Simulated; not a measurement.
# The energy per atom of Sc2Si2O7 (C2/m)

Aim: the relaxed structure and energy per atom of Sc2Si2O7 (C2/m), a reference for formation energies.

Method: plane-wave PAW DFT, r2SCAN; relaxation of a reference phase for chemical potentials; PAW set soft_1.

## 1. Set-up

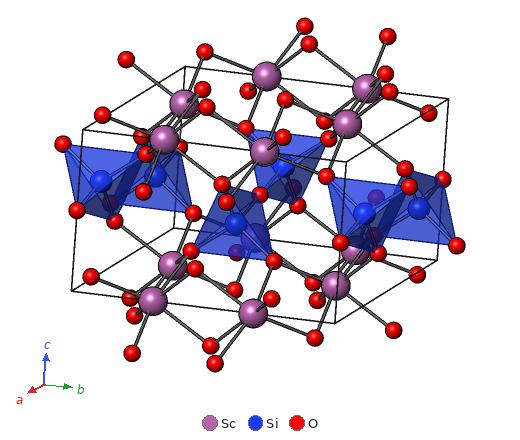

The cell as given, slightly off an axis (scandium purple, silicon blue, oxygen red). This picture shows the conventional cell, with its axes. Some periodic images of atoms are drawn too.

## 2. Reference phase

Lattice and positions are set free, within the symmetry that the program keeps.

Input file r2scan/input.yaml:

```yaml
crystal:
  lattice:
    - [3.2601878, -4.2576715, 0.0]
    - [3.2601878, 4.2576715, 0.0]
    - [-1.0339354, 0.0, 4.5761156]
  atoms:
    - { symbol: Sc, position: [0.30967525, 0.69032475, 0.0] }
    - { symbol: Sc, position: [0.69032475, 0.30967525, 0.0] }
    - { symbol: Si, position: [0.22371875, 0.22371875, 0.40802284] }
    - { symbol: Si, position: [0.77628125, 0.77628125, 0.59197716] }
    - { symbol: O, position: [0.92151939, 0.60672461, 0.78659106] }
    - { symbol: O, position: [0.39327539, 0.07848061, 0.21340894] }
    - { symbol: O, position: [0.07848061, 0.39327539, 0.21340894] }
    - { symbol: O, position: [0.60672461, 0.92151939, 0.78659106] }
    - { symbol: O, position: [0.0, 0.0, 0.5] }
    - { symbol: O, position: [0.60631893, 0.60631893, 0.28014146] }
    - { symbol: O, position: [0.39368107, 0.39368107, 0.71985854] }
basis:
  ecutwfc: 500
  xc_grid: 2
hamiltonian:
  xc: r2scan
  pseudopotentials: { kind: paw, paw: { folder: soft_1 } }
kpoints:
  mp_grid: { grid: [5, 5, 6] }
scf:
  occupations: { method: fermi_dirac, width: 0.01 }
  max_iter: 150
output:
  forces: true
  stress: true
relax:
  f_tol: 0.01
  max_steps: 60
  cell: {}
checkpoint:
  write: "../r2scan.run"
  compress: false
  write_wavefunctions: false
  write_every: 100000
```

Launch:

```sh
$ dft run input.yaml --threads 4 --pin off --max-ram 6594MiB --backend cpu --events-out ev --progress --plain --runs-dir out
```

Numbers of over 12 decimals in the logs are rounded to 6 here.

The program printed:

```text
[... repeated set-up lines and file paths are left out, and long positions are rounded to six places ...]
Engine: dft, x86_64-unknown-linux-gnu
Pseudopotentials: kind: paw
Pseudopotential: Sc, paw, valence charge 11, recommended cutoff 500 eV (meta_gga), soft_1/Sc.paw
Pseudopotential: Si, paw, valence charge 4, recommended cutoff 500 eV (meta_gga), soft_1/Si.paw
Pseudopotential: O, paw, valence charge 6, recommended cutoff 500 eV (meta_gga), soft_1/O.paw
Functional definition: r2SCAN
  parameter k0 = 0.174
  parameter k1 = 0.065
  parameter a1 = 4.9479
  exchange = r2scan_x(k0 = k0, k1 = k1, a1 = a1)
  correlation = r2scan_c
Crystal: 11 atoms, lattice volume = 127.040 Å³
Basis set: ecut = 500 eV, 3207 PW (Γ), exchange–correlation on 80×80×72 points (8 copies of the dense FFT grid, shifted against one another)
Bands: 47, of which v1, the nominal top of the filled ones, is band 36 counted from 1 (35 counted from 0)
Symmetry: 4 space group operations
Space group: C2/m (ITA 12), of the structure as read, at distance tolerance 5.0e-5 Å
k-points: 48 of 150
Non-local potential: Sc, projectors of the file, l = 0: 3, l = 1: 2, l = 2: 3, l = 3: 1
Non-local potential: Si, projectors of the file, l = 0: 2, l = 1: 2, l = 2: 1
Non-local potential: O, projectors of the file, l = 0: 2, l = 1: 2, l = 2: 1
PAW form: soft (Blöchl's): semilocal exchange-correlation on the pseudo side does not see the compensation charge
PAW frozen core: Sc, regenerated for the run's functional (the file was generated under x = pbe(κ = 0.804, μ = 0.219515), c = pbe(β = 0.066725))
PAW frozen core: Si, regenerated for the run's functional (the file was generated under x = pbe(κ = 0.804, μ = 0.219515), c = pbe(β = 0.066725))
PAW frozen core: O, regenerated for the run's functional (the file was generated under x = pbe(κ = 0.804, μ = 0.219515), c = pbe(β = 0.066725))
PAW one-centre angular grid: Sc, 590 points (default); XC on 224 Gauss nodes
PAW one-centre angular grid: Si, 302 points (default); XC on 160 Gauss nodes
PAW one-centre angular grid: O, 302 points (default); XC on 160 Gauss nodes
Initial density: superposition of atomic densities (chi_scale 0.1, normalization cell, long waves kept (reshape's long-wave potential 0.04 eV rms))
Initial wavefunctions: pseudopotential atomic-orbital guess
Functional: x = r2scan, c = r2scan; τ floored in thin density (d = 2e-4 eV/Å³)
SCF iter   1: F=—  HF=-9561.195791 eV  |F-HF|=—  |Δ(HF+E_count)|=         —  Δρ=9.29e-2  dr2=1.32e1  dr2_τ=1.41e0  ethr=3.10e-3  ⟨swp⟩=6.8  Hψ=9461  notcnv=0
preconditioner: auto → Resta (q_TF=auto, 2.482 Å⁻¹)  ε∞=4.8  [insulator: Δε(μ)=4.224 eV  Ē_g=12.572 eV  σ=0.010 eV  W_gap=1.00  n_scr=32 (ndim 8)  ℏωp=24.7 eV  f_vac=0.000  D(μ)=0.00/eV (n_scr^D=0)  ε∞_Penn≈4.8]
SCF iter   2: F=—  HF=-9558.922143 eV  |F-HF|=—  |Δ(HF+E_count)|=    2.27e0  Δρ=4.24e-2  dr2=2.65e0  dr2_τ=1.94e-1  ethr=3.10e-3  ⟨swp⟩=2.8  Hψ=4349  notcnv=0  defer=240
SCF iter   3: F=—  HF=-9559.040213 eV  |F-HF|=—  |Δ(HF+E_count)|=   1.18e-1  Δρ=1.70e-2  dr2=4.44e-1  dr2_τ=3.00e-2  ethr=3.10e-3  ⟨swp⟩=3.0  Hψ=3544  notcnv=0
automatic band count: iteration 3 solves 42 bands in place of 47: the levels show a gap, and the empty bands left out lie too high to hold charge; the band table lists the bands solved (type scf.n_extra_bands for more)
SCF iter   4: F=—  HF=-9559.044989 eV  |F-HF|=—  |Δ(HF+E_count)|=   4.78e-3  Δρ=5.64e-3  dr2=3.61e-2  dr2_τ=3.68e-3  ethr=6.17e-4  ⟨swp⟩=2.0  Hψ=3618  notcnv=0  defer=72
SCF iter   5: F=—  HF=-9559.048733 eV  |F-HF|=—  |Δ(HF+E_count)|=   3.74e-3  Δρ=1.88e-3  dr2=4.91e-3  dr2_τ=4.51e-4  ethr=5.02e-5  ⟨swp⟩=2.0  Hψ=3506  notcnv=0  defer=24
automatic band count: iteration 5 solves 41 bands in place of 42: the levels show a gap, and the empty bands left out lie too high to hold charge; the band table lists the bands solved (type scf.n_extra_bands for more)
SCF iter   6: F=—  HF=-9559.048953 eV  |F-HF|=—  |Δ(HF+E_count)|=   2.19e-4  Δρ=9.34e-4  dr2=1.01e-3  dr2_τ=9.77e-5  ethr=6.81e-6  ⟨swp⟩=2.1  Hψ=3507  notcnv=0  defer=24
SCF iter   7: F=—  HF=-9559.049014 eV  |F-HF|=—  |Δ(HF+E_count)|=   6.16e-5  Δρ=1.74e-4  dr2=2.60e-5  dr2_τ=3.32e-6  ethr=1.40e-6  ⟨swp⟩=2.0  Hψ=3456  notcnv=0  defer=24
SCF iter   8: F=—  HF=-9559.049030 eV  |F-HF|=—  |Δ(HF+E_count)|=   1.58e-5  Δρ=7.80e-5  dr2=5.82e-6  dr2_τ=6.87e-7  ethr=3.61e-8  ⟨swp⟩=2.0  Hψ=3290  notcnv=0  defer=24
SCF iter   9: F=—  HF=-9559.049029 eV  |F-HF|=—  |Δ(HF+E_count)|=   7.69e-7  Δρ=2.14e-5  dr2=4.19e-7  dr2_τ=4.67e-8  ethr=8.08e-9  ⟨swp⟩=2.0  Hψ=3231  notcnv=0  defer=24
SCF iter  10: F=-9559.049029 eV  HF=-9559.049029 eV  |F-HF|=4.98e-9  |Δ(HF+E_count)|=   1.47e-7  Δρ=5.15e-6  dr2=2.58e-8  dr2_τ=2.17e-9  ethr=1.39e-10  ⟨swp⟩=4.4  Hψ=6995  notcnv=0
SCF 1 converged in 10 iterations: F = -9559.049029 eV  dr2 = 2.58e-8
  greatest PAW one-centre occupation: 0.998 electrons in one spin orbital (limit 2), on the Sc atom at site 1 (counted from 0), in its partial waves of l = 0
relax step   1: F+E_penalty+E_count = -9559.04902939 eV  Δ(F+E_penalty+E_count) = +0.000e0 eV  max|allowed force component| = 5.736e-2 eV/Å  Δτ_max = 0.0000 Å  P = -0.506 GPa  Ω = 127.040 Å³  (10 SCF iters, dr2 threshold 1.00e-7 eV, accepted)
[... the SCF cycles and remarks between the steps are left out from here to the last step ...]
relax step   2: F+E_penalty+E_count = -9559.05022743 eV  Δ(F+E_penalty+E_count) = -1.198e-3 eV  max|allowed force component| = 2.966e-2 eV/Å  Δτ_max = 0.0027 Å  P = -0.087 GPa  Ω = 126.695 Å³  energy of the carried Pulay correction = +2.530e-4 eV  (4 SCF iters, dr2 threshold 1.10e-6 eV, accepted)
relax step   3: F+E_penalty+E_count = -9559.05033107 eV  Δ(F+E_penalty+E_count) = -1.036e-4 eV  max|allowed force component| = 1.115e-2 eV/Å  Δτ_max = 0.0004 Å  P = -0.000 GPa  Ω = 126.640 Å³  energy of the carried Pulay correction = +2.936e-4 eV  (4 SCF iters, dr2 threshold 1.05e-7 eV, accepted)
relax step   4: F+E_penalty+E_count = -9559.05034092 eV  Δ(F+E_penalty+E_count) = -9.857e-6 eV  max|allowed force component| = 2.322e-3 eV/Å  Δτ_max = 0.0003 Å  P = +0.007 GPa  Ω = 126.641 Å³  energy of the carried Pulay correction = +2.930e-4 eV  (4 SCF iters, dr2 threshold 7.78e-9 eV, accepted)
Initial wavefunctions: pseudopotential atomic-orbital guess (no wavefunctions were taken with the density)
iter 1 solved again at ethr=3.98e-7 eV; its pass at ethr=3.10e-3 eV (dr2=2.87e-4 eV) is discarded
SCF iter   1: F=—  HF=-9559.050035 eV  |F-HF|=—  |Δ(HF+E_count)|=         —  Δρ=1.24e-5  dr2=2.65e-8  dr2_τ=7.50e-8  ethr=3.98e-7  ⟨swp⟩=3.9  Hψ=16007  notcnv=0
eigensolver tolerance schedule: the retry pair's looser diagonalisation over-reported the residual by 10800.39 of it (diagonalisation noise at an unbounded share of the residual, at the tolerance the schedule requests for it); [...]
SCF iter   2: F=—  HF=-9559.050035 eV  |F-HF|=—  |Δ(HF+E_count)|=   8.84e-8  Δρ=6.86e-6  dr2=8.49e-9  dr2_τ=6.29e-9  ethr=3.69e-11  ⟨swp⟩=3.0  Hψ=5313  notcnv=0
SCF iter   3: F=—  HF=-9559.050035 eV  |F-HF|=—  |Δ(HF+E_count)|=   1.43e-8  Δρ=2.28e-6  dr2=4.32e-9  dr2_τ=7.91e-10  ethr=1.18e-11  ⟨swp⟩=2.0  Hψ=3600  notcnv=0
SCF iter   4: F=—  HF=-9559.050035 eV  |F-HF|=—  |Δ(HF+E_count)|=  6.53e-10  Δρ=5.61e-7  dr2=2.62e-10  dr2_τ=2.63e-11  ethr=6.00e-12  ⟨swp⟩=2.0  Hψ=3240  notcnv=0
SCF iter   5: F=-9559.050035 eV  HF=-9559.050035 eV  |F-HF|=3.64e-12  |Δ(HF+E_count)|=  9.09e-12  Δρ=1.31e-7  dr2=2.29e-11  dr2_τ=1.62e-12  ethr=1.00e-12  ⟨swp⟩=4.7  Hψ=7364  notcnv=0
SCF 5 converged in 5 iterations: F = -9559.050035 eV  dr2 = 2.29e-11
relax step   5: F+E_penalty+E_count = -9559.05003511 eV  Δ(F+E_penalty+E_count) = +3.058e-4 eV  max|allowed force component| = 2.351e-3 eV/Å  Δτ_max = 0.0000 Å  P = +0.008 GPa  Ω = 126.641 Å³  stress off target by 1.60e-2 GPa  SCF on the basis re-selected at this cell (its energy is not comparable with the rows above)  (5 SCF iters)
basis re-selected at this cell: Δ(F+E_penalty+E_count) = +3.058e-4 eV, ΔP = +0.001 GPa vs the last step (what re-selecting the basis moved, of the pressure what is left beyond the Pulay correction that the steps carried, after the strain that the cell walked [...]
SCF converged after 5 iterations
Free energy (F): -9559.050035 eV
Harris-Foulkes:  -9559.050035 eV  (|F-HF|=3.64e-12)
Internal energy: -9559.050035 eV  (E = F + TS)
E sigma→0 (E₀):  -9559.050035 eV
Fermi energy:    8.207727 eV
--- Per-component energies (eV) ---
  E_band       = -476.717385
  E_kinetic    = 1711.347188
  E_local      = -4498.762276  (includes V_loc(G=0)·N_el)
  E_nonlocal   = 680.222428
  E_hartree    = 1651.730173
  E_xc         = -776.469640
  E_vxc        = -1063.358481  (∫ρ·V_xc dr)
  E_paw        = -4189.182667  (= ΣΔE_a)
  E_vpaw       = -676.840660  (= ΣTr[D̂ρ^β])
  E_aug_tail   = 0.001990  (compensation charges beyond the density's cutoff)
  E_vtau       = 67.212044  (kinetic-family band-sum trace: ∫τ·v_τ [+ j·A + Jᵃ·Aᵃ] dr)
  E_ewald      = -4137.083793
  E_core_change = -0.853437  (= ΣΔE_core)
  E_smearing   = -0.000000  (= −TS)
  E_closure    = 0.000000  (closes the sum)
  Σ components = -9559.050035   (vs F -9559.050035, Δ=0.00e0)
--- Forces (eV/Å), atoms counted from 1 ---
  atom   1  Sc     0.00000000     0.00162022    -0.00000000
  atom   2  Sc     0.00000000    -0.00162022     0.00000000
  atom   3  Si     0.00089849     0.00000000    -0.00235104
  atom   4  Si    -0.00089849    -0.00000000     0.00235104
  atom   5  O      0.00098692     0.00098923    -0.00008873
  atom   6  O     -0.00098692     0.00098923     0.00008873
  atom   7  O     -0.00098692    -0.00098923     0.00008873
  atom   8  O      0.00098692    -0.00098923    -0.00008873
  atom   9  O     -0.00000000     0.00000000     0.00000000
  atom  10  O      0.00047094    -0.00000000    -0.00038578
  atom  11  O     -0.00047094     0.00000000     0.00038578
  max |Σ_I F_I| component: 1.79e-18 eV/Å
--- Stress (GPa, compression-positive) ---
        0.009257      -0.000000      -0.005792
       -0.000000       0.004008       0.000000
       -0.005791       0.000000       0.010969
  P = ⅓ Tr σ = 0.0081 GPa (0.081 kbar)
--- Relaxed structure (4 steps of the walk, 4 accepted, 1 SCFs on fresh bases) ---
  F+E_penalty+E_count = -9559.05003511 eV   max|allowed force component| = 2.351e-3 eV/Å   (the final SCF, on the basis selected at the relaxed cell)
  cell:  # Å, volume = 126.6410 Å³
    - [3.258089, -4.250653, -0.00172399]
    - [3.258089, 4.250653, -0.00172399]
    - [-1.035690, 0.0, 4.572753]
  atoms:
    - { symbol: Sc, position: [0.309656, 0.690344, 0] }
    - { symbol: Sc, position: [0.690344, 0.309656, 0] }
    - { symbol: Si, position: [0.223950, 0.223950, 0.408074] }
    - { symbol: Si, position: [0.776050, 0.776050, 0.591926] }
    - { symbol: O, position: [0.921530, 0.606506, 0.786735] }
    - { symbol: O, position: [0.393494, 0.078470, 0.213265] }
    - { symbol: O, position: [0.078470, 0.393494, 0.213265] }
    - { symbol: O, position: [0.606506, 0.921530, 0.786735] }
    - { symbol: O, position: [1.3877787807814457e-17, 1.3877787807814457e-17, 0.500000] }
    - { symbol: O, position: [0.606162, 0.606162, 0.279564] }
    - { symbol: O, position: [0.393838, 0.393838, 0.720436] }
```

Run time: 23 s. Hardware: 4 threads of Intel Xeon Platinum 8488C (Sapphire Rapids), shared host; peak memory 0.77 GiB.

Step by step:

```csv
step,energy less that of the first step (eV),largest force component (eV/Å),pressure (GPa),volume (Å³)
1,0.0000,0.0574,-0.51,127.04
2,-0.0012,0.0297,-0.09,126.70
3,-0.0013,0.0112,0.00,126.64
4,-0.0013,0.0023,0.01,126.64
5*,-0.0010,0.0024,0.01,126.64
```

Relaxation steps marked * repeat the geometry before them on a plane-wave basis chosen anew for their cell, so energy and pressure can jump there.

The run keeps the 4 symmetry operations that it works with, so distortions that break them were not tested.

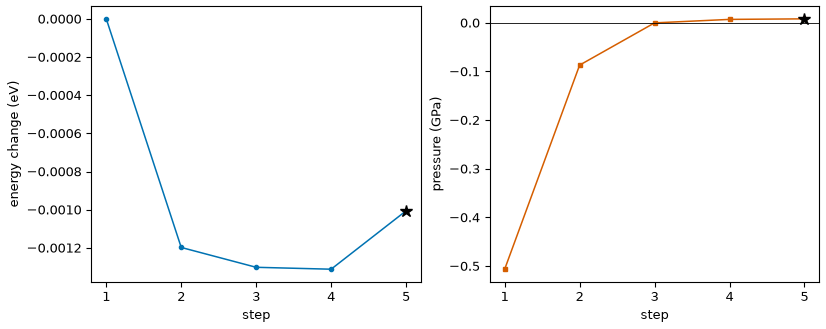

Energy and pressure along the relaxation. Stars mark steps on a basis chosen anew.

```csv
cell as run,before,after,change
a (Å),5.363,5.356,-0.1 %
b (Å),5.363,5.356,-0.1 %
c (Å),4.691,4.689,-0.1 %
α (°),97.70,97.74,+0.0 %
β (°),97.70,97.74,+0.0 %
γ (°),105.12,105.06,-0.1 %
volume (Å³/atom),11.55,11.51,-0.3 %
```

Final coordinates:

```
Sc Si O
1.0
     3.25809   -4.25065   -0.00172
     3.25809    4.25065   -0.00172
    -1.03569    0.00000    4.57275
Sc Si O
2 2 7
Direct
  0.30966 0.69034 0.00000
  0.69034 0.30966 0.00000
  0.22395 0.22395 0.40807
  0.77605 0.77605 0.59193
  0.92153 0.60651 0.78673
  0.39349 0.07847 0.21327
  0.07847 0.39349 0.21327
  0.60651 0.92153 0.78673
  0.00000 0.00000 0.50000
  0.60616 0.60616 0.27956
  0.39384 0.39384 0.72044
```

Numbers from this step:

| Quantity | Value |
| --- | --- |
| energy per atom on the program's zero | -869.0045 eV |

The cell shrank by 0.3 % in volume.

## 3. What came out

| Quantity | Value |
| --- | --- |
| formation energy from Sc (hcp), Si (diamond) and O (O2 molecule) | -3.443 eV/atom |
| volume per atom, start and end | 11.55 and 11.51 Å³ |
| cell vectors at the end, lengths | 5.356, 5.356, 4.689 Å |

What this shows: The cell shrank by 0.3 % in volume. The energy per atom is on the program's own zero and has a meaning only in differences between runs alike.

[Logs are printed without paths, hosts, clocks, repeated set-up lines and the standing remarks that a program may print on its own settings, such as how far it seeks lower states.]

[Elemental Th, Pa, Ac and Ra were run at their measured lattice, without relaxation.]

[Hosts, paths, dates, database ids (printed as entryN), source tags and the programs' standing remarks are cut or masked in the printed files.]
